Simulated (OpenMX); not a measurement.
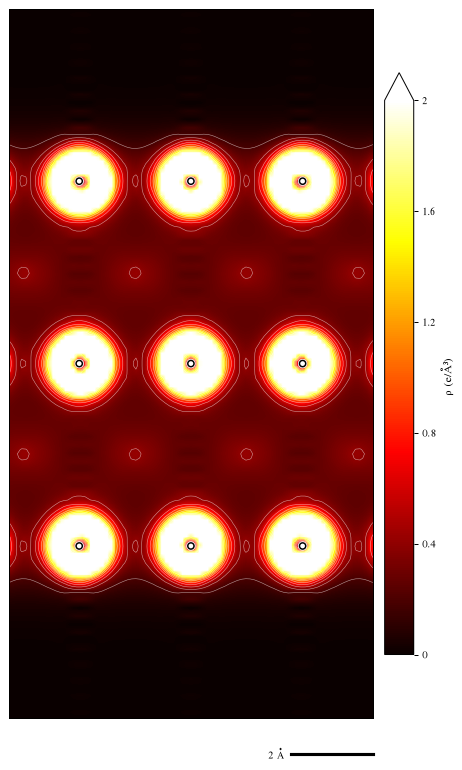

The picture shows: Mo (slab). Valence charge density (pseudo) on the (100) plane of the calculation cell, a cut from vacuum to vacuum. Circles mark the nuclei in the plane (Mo).

Not relaxed (largest force 0.6 eV/Å).

These are results of OpenMX 3.8.5, Kohn-Sham DFT of a periodic cell, PBE, OpenMX 2013 PBE set, not measurements.

The density is the valence pseudo-density of a pseudopotential calculation; it isn't the true density close to the nuclei.

Input file:

```
System.CurrrentDirectory             ./
System.Name                          Mo
DATA.PATH                            ./DFT_DATA13
level.of.stdout                      1
level.of.fileout                     1
Species.Number                       2
<Definition.of.Atomic.Species
  Mo  Mo7.0-s3p2d2           Mo_PBE13
  E   H7.0-s2p1              E
Definition.of.Atomic.Species>

Atoms.Number                         7
Atoms.SpeciesAndCoordinates.Unit     FRAC
<Atoms.SpeciesAndCoordinates
    1  Mo    0.5000000000    0.5000000000    0.3139793921   7.000  7.000
    2  Mo    0.0000000000    0.0000000000    0.4069896960   7.000  7.000
    3  Mo    0.5000000000    0.5000000000    0.5000000000   7.000  7.000
    4  Mo    0.0000000000    0.0000000000    0.5930103040   7.000  7.000
    5  Mo    0.5000000000    0.5000000000    0.6860206079   7.000  7.000
    6  E     0.5000000000    0.5000000000    0.7781212296   0.000  0.000
    7  E     0.5000000000    0.5000000000    0.2218787704   0.000  0.000
Atoms.SpeciesAndCoordinates>

Atoms.UnitVectors.Unit               Ang
<Atoms.UnitVectors
     2.7210518187    0.0000000000    0.0000000000
    -0.9070172729    2.5654322573   -0.0000000000
     0.0000000000    0.0000000000   23.8869180260
Atoms.UnitVectors>

scf.XcType                           GGA-PBE
scf.SpinPolarization                 off
scf.ElectronicTemperature            580.226
scf.energycutoff                     400.0
scf.maxIter                          100
scf.EigenvalueSolver                 band
scf.Kgrid                            11 11 1
scf.Mixing.Type                      rmm-diisk
scf.Init.Mixing.Weight               0.05
scf.Min.Mixing.Weight                0.001
scf.Max.Mixing.Weight                0.3
scf.Mixing.History                   25
scf.Mixing.StartPulay                8
scf.criterion                        1.0e-8
MD.Type                              nomd
```

Run with:

```sh
openmx Mo.dat -nt 1 > Mo.std
```

Q: Read the bonding off the picture.

A: The plane passes through Mo nuclei. Mo–Mo (2.72 Å): the density is about 0.43 e/Å³ at the midpoint. The density dies away to nearly zero in the vacuum.

The PBE single point behind this (5 atoms in its input) needed 4.6 min of wall time on one thread of Arm Neoverse V1. The host was shared, so the time is rough.
